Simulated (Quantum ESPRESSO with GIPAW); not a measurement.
# Strain and magnetic shielding in GaN

GaN, hexagonal, space group P6₃mc (No. 186). GIPAW with PBEsol, as programmed for Quantum ESPRESSO, gave the shielding tensors, with the atoms relaxed in each cell. The cell was strained along its z axis alone, from −1.5 to 1.5 %. Lines are parabolas through the points.

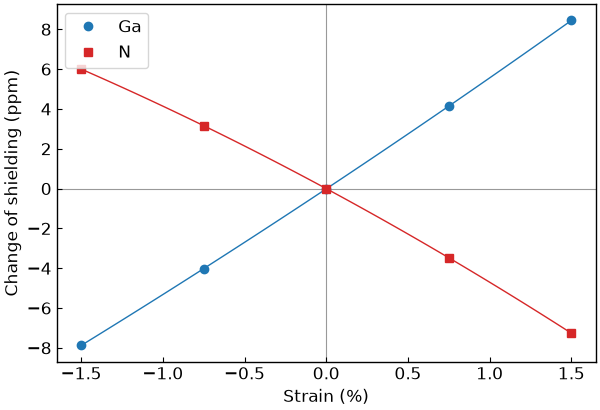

```
strain (%)  mean bond at Ga (Å)  Ga (ppm)  N (ppm)
      −1.5                1.935    1328.3    116.7
      −0.8                1.939    1332.1    113.8
       0.0                1.944    1336.1    110.7
       0.8                1.949    1340.3    107.2
       1.5                1.954    1344.6    103.4
```

Ga moves more, by 5.4 ppm for 1 % of strain near zero. The shift changes the opposite way, as it counts down from a reference: δ = σ(reference) − σ. N moves the other way. Zero strain is the given cell, which needn't be this functional's own rest cell.

Values given without a source come from calculations.

Measured cost of this study's runs, whether or not they are used above (PBEsol, GaN, 4 atoms, k-mesh 10×10×6, cutoff 70 Ry), all on 4 MPI ranks of Arm Neoverse V1, shared host:

| program | run | runs | wall time |
| --- | --- | --- | --- |
| Quantum ESPRESSO's pw.x | SCF | 5 | 69 to 98 s each |
| Quantum ESPRESSO's gipaw.x | NMR shieldings | 5 | 11 min each |

Each time is that of one step. Some steps read the files of earlier runs, which need not all be listed here.

[This study's Quantum ESPRESSO runs used a patched development version (8.0dev).]
